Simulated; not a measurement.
# CH₅AlNP: single points with varied inputs, part 2 of 2

Gaussian basis; the settings change from run to run.

**7. r2SCAN/aug-cc-pVTZ**

Set apart from the defaults: D4 dispersion.

The input, in.yaml:

```yaml
crystal:
  periodic: [false, false, false]
  atoms:
    - {symbol: C, position_ang: [0.309578, 1.470319, -0.675743]}
    - {symbol: N, position_ang: [0.252168, 0.283875, -0.244972]}
    - {symbol: P, position_ang: [1.346319, -0.428090, 0.993243]}
    - {symbol: Al, position_ang: [-0.914509, -1.064150, 0.529842]}
    - {symbol: H, position_ang: [-0.514449, 1.875307, -1.262663]}
    - {symbol: H, position_ang: [1.172656, 2.109344, -0.476604]}
    - {symbol: H, position_ang: [1.606778, -1.558106, 0.163201]}
    - {symbol: H, position_ang: [-1.065083, -2.370381, -0.351870]}
    - {symbol: H, position_ang: [-2.104959, -0.364416, 1.308564]}
basis:
  gaussian: {orbitals: aug-cc-pVTZ}
hamiltonian: {xc: {name: r2SCAN}, dispersion: d4}
```

Run with:

```
$ dft run in.yaml --threads 2 --pin off --events-out ev --progress --plain --max-ram 4352MiB
```

Log:

```text
Functional definition: r2SCAN
  name "r2SCAN"
  cite "Furness, Kaplan, Ning, Perdew & Sun, J. Phys. Chem. Lett. 11, 8208 (2020) doi:10.1021/acs.jpclett.0c02405"
  cite "Furness, Kaplan, Ning, Perdew & Sun, J. Phys. Chem. Lett. 11, 9248 (2020) doi:10.1021/acs.jpclett.0c03077"
  parent r2scan
  parameter k0 = 0.174
  parameter k1 = 0.065
  parameter a1 = 4.9479
  exchange = r2scan_x(k0 = k0, k1 = k1, a1 = a1)
  correlation = r2scan_c
1405 factors; their error is unknown
mean field evaluation 1: about -18482.8157 eV, gradient 6.4e1 eV
mean field evaluation 2: about -18448.3691 eV, gradient 1.3e2 eV
mean field evaluation 4: about -18491.3659 eV, gradient 1.9e1 eV
mean field evaluation 8: about -18492.1982 eV, gradient 1.9e-1 eV
mean field evaluation 16: about -18492.1584 eV, gradient 5.9e-4 eV
mean field -18492.15836762 eV, -679.5742855748 hartree, gradient 7.0e-5 eV, S^2 0.000000; 0 other end points of the search recorded, 0 dependent functions left out
reference -18492.15839113 eV, -679.5742864387 hartree; 23, 23 occupied and 284, 284 virtual orbitals, 1405 factors
Total energy: -18492.20773112 eV, -679.5760996501 hartree
```

It took 9 s on 2 threads of Arm Neoverse V2, shared host; peak memory 0.49 GiB.

**8. PBE0-DH/cc-pVTZ**

This run has finite nuclei, high accuracy.

Changes to in.yaml since step 7:

```diff
@@ -13,3 +13,5 @@
 basis:
-  gaussian: {orbitals: aug-cc-pVTZ}
-hamiltonian: {xc: {name: r2SCAN}, dispersion: d4}
+  gaussian: {orbitals: cc-pVTZ, nuclear_model: gaussian}
+hamiltonian: {xc: {name: PBE0-DH}}
+accuracy: high
+output: {forces: true}
```

Launched as before.

Log, cut to the lines that bear on the results:

```text
Functional definition: PBE0-DH
  name "PBE0-DH"
  cite "Brémond & Adamo, J. Chem. Phys. 135, 024106 (2011) doi:10.1063/1.3604569"
  cite "Perdew, Burke & Ernzerhof, Phys. Rev. Lett. 77, 3865 (1996) doi:10.1103/PhysRevLett.77.3865"
[...]
3515 factors; integrals over basis functions are off by at most 3.7e-9 eV
[...]
mean field -18481.52388617 eV, -679.1834755898 hartree, gradient 1.1e-8 eV, S^2 0.000000; 0 other end points of the search recorded, 0 dependent functions left out
12 core orbitals not correlated: weight in the atoms' cores, before any rotation towards them, 1.000 or more for the frozen orbitals, at most 0.000 for the correlated occupied ones
reference -18481.52388823 eV, -679.1834756655 hartree; 11, 11 occupied and 175, 175 virtual orbitals, 3515 factors
second order -20.52875145 eV of doubles, -0.00000000 eV of singles
[...]
Total energy: -18484.08998216 eV, -679.2777778781 hartree
Atom 0 at     0.309578     1.470319    -0.675743 Å, force     0.011499    -0.046981     0.015819 eV/Å
Atom 1 at     0.252168     0.283875    -0.244972 Å, force    -0.031301     0.228964    -0.108298 eV/Å
Atom 2 at     1.346319    -0.428090     0.993243 Å, force     0.007049    -0.088659    -0.024712 eV/Å
Atom 3 at    -0.914509    -1.064150     0.529842 Å, force    -0.025296    -0.015309     0.010746 eV/Å
Atom 4 at    -0.514449     1.875307    -1.262663 Å, force     0.119598    -0.062594     0.079093 eV/Å
Atom 5 at     1.172656     2.109344    -0.476604 Å, force    -0.116099    -0.099716    -0.022052 eV/Å
Atom 6 at     1.606778    -1.558106     0.163201 Å, force     0.006693     0.075660     0.038585 eV/Å
Atom 7 at    -1.065083    -2.370381    -0.351870 Å, force     0.003693     0.025807     0.021218 eV/Å
Atom 8 at    -2.104959    -0.364416     1.308564 Å, force     0.024165    -0.017171    -0.010399 eV/Å
Dipole moment:     0.112511     0.482851    -0.329606 e Å
```

Run time: 47 s. Hardware: 2 threads of Arm Neoverse V2, shared host; peak memory 1.1 GiB.

Largest force 0.255 eV/Å, dipole 2.86 D.

**9. wB97/6-31++G****

Options: atoms shaken by 0.03 Å, a point charge of 0.50 e beside it, high accuracy.

The input, in.yaml:

```yaml
crystal:
  periodic: [false, false, false]
  atoms:
    - {symbol: C, position_ang: [0.323771, 1.468132, -0.698252]}
    - {symbol: N, position_ang: [0.237300, 0.246996, -0.235123]}
    - {symbol: P, position_ang: [1.363181, -0.454358, 0.965394]}
    - {symbol: Al, position_ang: [-0.950764, -1.141861, 0.511508]}
    - {symbol: H, position_ang: [-0.583844, 1.856620, -1.182887]}
    - {symbol: H, position_ang: [1.175930, 2.043146, -0.435427]}
    - {symbol: H, position_ang: [1.578838, -1.591701, 0.180864]}
    - {symbol: H, position_ang: [-1.081433, -2.355535, -0.359648]}
    - {symbol: H, position_ang: [-2.042661, -0.336725, 1.246289]}
basis:
  gaussian: {orbitals: "6-31++G**", point_charges: [{charge: 0.50, position_ang: [6.480, 0.585, 0.110]}]}
hamiltonian: {xc: {name: wB97}}
accuracy: high
output: {forces: true}
```

Same command.

Log, cut to the lines that bear on the results:

```text
Functional definition: wB97
  name "wB97"
  cite "Chai & Head-Gordon, J. Chem. Phys. 128, 084106 (2008) doi:10.1063/1.2834918"
  cite "Becke, J. Chem. Phys. 107, 8554 (1997) doi:10.1063/1.475007"
[...]
  # The coefficients of nought are those of the uniform gas.
[...]
      + integral(e_c_pw_opposite_spin*poly(b97_u_opposite, 1, cos1, cos2, cos3, cos4))
2410 factors; integrals over basis functions are off by at most 4.1e-9 eV
704 factors; integrals over basis functions are off by at most 2.2e-9 eV
[...]
mean field -18491.37799537 eV, -679.5456074235 hartree, gradient 5.0e-8 eV, S^2 0.000000; 0 other end points of the search recorded, 0 dependent functions left out
[...]
reference -18491.37799350 eV, -679.5456073551 hartree; 23, 23 occupied and 91, 91 virtual orbitals, 2410 factors
Total energy: -18491.37799350 eV, -679.5456073551 hartree
Atom 0 at     0.323771     1.468132    -0.698252 Å, force    -1.890609    -3.106724     1.202769 eV/Å
Atom 1 at     0.237300     0.246996    -0.235123 Å, force     0.251146     2.198022    -1.458696 eV/Å
Atom 2 at     1.363181    -0.454358     0.965394 Å, force    -0.279542    -0.054120     0.600317 eV/Å
Atom 3 at    -0.950764    -1.141861     0.511508 Å, force     0.753876     1.216079     0.599822 eV/Å
Atom 4 at    -0.583844     1.856620    -1.182887 Å, force     0.575104     0.199186    -0.188242 eV/Å
Atom 5 at     1.175930     2.043146    -0.435427 Å, force     0.944611     0.924405    -0.065338 eV/Å
Atom 6 at     1.578838    -1.591701     0.180864 Å, force     0.225458    -0.389149    -0.422904 eV/Å
Atom 7 at    -1.081433    -2.355535    -0.359648 Å, force    -0.064281    -1.091201    -0.646972 eV/Å
Atom 8 at    -2.042661    -0.336725     1.246289 Å, force    -0.482715     0.118130     0.360212 eV/Å
Dipole moment:    -0.196158     0.361906    -0.360611 e Å
```

Wall time 21 s (2 threads of Arm Neoverse V2, shared host); peak memory 0.66 GiB.

Largest force 3.831 eV/Å, dipole 2.63 D.

**10. r2SCAN0/def2-mTZVPP**

This run has density fitting with def2-universal-jkfit, high accuracy, the search for lower states set to off.

The input, in.yaml:

```yaml
crystal:
  periodic: [false, false, false]
  atoms:
    - {symbol: C, position_ang: [0.309578, 1.470319, -0.675743]}
    - {symbol: N, position_ang: [0.252168, 0.283875, -0.244972]}
    - {symbol: P, position_ang: [1.346319, -0.428090, 0.993243]}
    - {symbol: Al, position_ang: [-0.914509, -1.064150, 0.529842]}
    - {symbol: H, position_ang: [-0.514449, 1.875307, -1.262663]}
    - {symbol: H, position_ang: [1.172656, 2.109344, -0.476604]}
    - {symbol: H, position_ang: [1.606778, -1.558106, 0.163201]}
    - {symbol: H, position_ang: [-1.065083, -2.370381, -0.351870]}
    - {symbol: H, position_ang: [-2.104959, -0.364416, 1.308564]}
basis:
  gaussian: {orbitals: def2-mTZVPP, fitting: {mean_field: def2-universal-jkfit}}
hamiltonian: {xc: {name: r2SCAN0}}
accuracy: high
scf: {lower_state_search: off}
output: {forces: true}
```

The command is unchanged.

Log, cut to the lines that bear on the results:

```text
Functional definition: r2SCAN0
  name "r2SCAN0"
  cite "Bursch, Neugebauer, Ehlert & Grimme, J. Chem. Phys. 156, 134105 (2022) doi:10.1063/5.0086040"
  cite "Furness, Kaplan, Ning, Perdew & Sun, J. Phys. Chem. Lett. 11, 8208 (2020) doi:10.1021/acs.jpclett.0c02405"
  cite "Furness, Kaplan, Ning, Perdew & Sun, J. Phys. Chem. Lett. 11, 9248 (2020) doi:10.1021/acs.jpclett.0c03077"
  parent r2scan
[...]
498 factors; integrals over basis functions are off by at most 4.0e-1 eV
[...]
mean field -18490.94038441 eV, -679.5295255177 hartree, gradient 5.9e-8 eV, S^2 0.000000; 0 other end points of the search recorded, 0 dependent functions left out
[...]
reference -18490.94038521 eV, -679.5295255470 hartree; 23, 23 occupied and 94, 94 virtual orbitals, 498 factors
Total energy: -18490.94038521 eV, -679.5295255470 hartree
Atom 0 at     0.309578     1.470319    -0.675743 Å, force     0.000909    -0.051884     0.027349 eV/Å
Atom 1 at     0.252168     0.283875    -0.244972 Å, force    -0.086047     0.236386    -0.181868 eV/Å
Atom 2 at     1.346319    -0.428090     0.993243 Å, force     0.091965    -0.154465     0.035688 eV/Å
Atom 3 at    -0.914509    -1.064150     0.529842 Å, force    -0.091308     0.008927     0.000692 eV/Å
Atom 4 at    -0.514449     1.875307    -1.262663 Å, force     0.099159    -0.066917     0.077667 eV/Å
Atom 5 at     1.172656     2.109344    -0.476604 Å, force    -0.107837    -0.094446    -0.018752 eV/Å
Atom 6 at     1.606778    -1.558106     0.163201 Å, force     0.019538     0.093962     0.053035 eV/Å
Atom 7 at    -1.065083    -2.370381    -0.351870 Å, force     0.007338     0.075957     0.054529 eV/Å
Atom 8 at    -2.104959    -0.364416     1.308564 Å, force     0.066284    -0.047520    -0.048339 eV/Å
Dipole moment:     0.087645     0.464250    -0.336531 e Å
Checks for a lower state left out: stability, starts, cluster_reference, orbital_swaps, neighbouring_geometries, increment
```

Wall time 5.5 s (2 threads of Arm Neoverse V2, shared host).

Largest force 0.310 eV/Å, dipole 2.79 D.

**11. All runs side by side**

```tsv
level	charge	multiplicity	geometry	functions	energy (eV)	time
B2GP-PLYP/6-31G*	0	1	relaxed	78	-18479.204	13 s
B2GP-PLYP/def2-mTZVP	0	1	relaxed	97	-18481.144	4.6 s
BLYP/def2-SVP	0	1	relaxed	89	-18485.349	3.7 s
revPBE0/cc-pVTZ	0	3	relaxed	198	-18487.784	9 s
r2SCANh/def2-SVPD	0	3	shaken	128	-18479.670	5.5 s
r2SCAN/aug-cc-pVTZ	0	1	relaxed	307	-18492.208	9 s
PBE0-DH/cc-pVTZ	0	1	relaxed	198	-18484.090	47 s
wB97/6-31++G**	0	1	shaken, point charge	114	-18491.378	21 s
r2SCAN0/def2-mTZVPP	0	1	relaxed	117	-18490.940	5.5 s
```

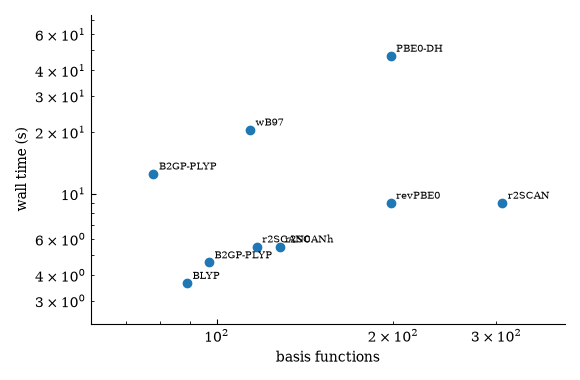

Wall time against the number of basis functions (shared host).

**12. Summary of results**

What follows sums up all 2 parts.

```
                                         quantity                  value
                                             runs                      9
                                         quickest   BLYP/def2-SVP, 3.7 s
                                          slowest  PBE0-DH/cc-pVTZ, 47 s
spread of total energies, same state and geometry                13.0 eV
                  dipole, same state and geometry         2.57 to 2.86 D
```

In words: PBE0-DH/cc-pVTZ took 13 times as long as BLYP/def2-SVP. The jobs differ in tasks and options as well as level. The totals spread over 13 eV; they can't be compared across methods or bases. At the PBE0-D4/def2-TZVP geometry and in the same state, runs without warnings or point charges leave forces up to 1.15 eV/Å (BLYP/def2-SVP). At that geometry and state the dipole changes by 11 % between the lowest and highest value.
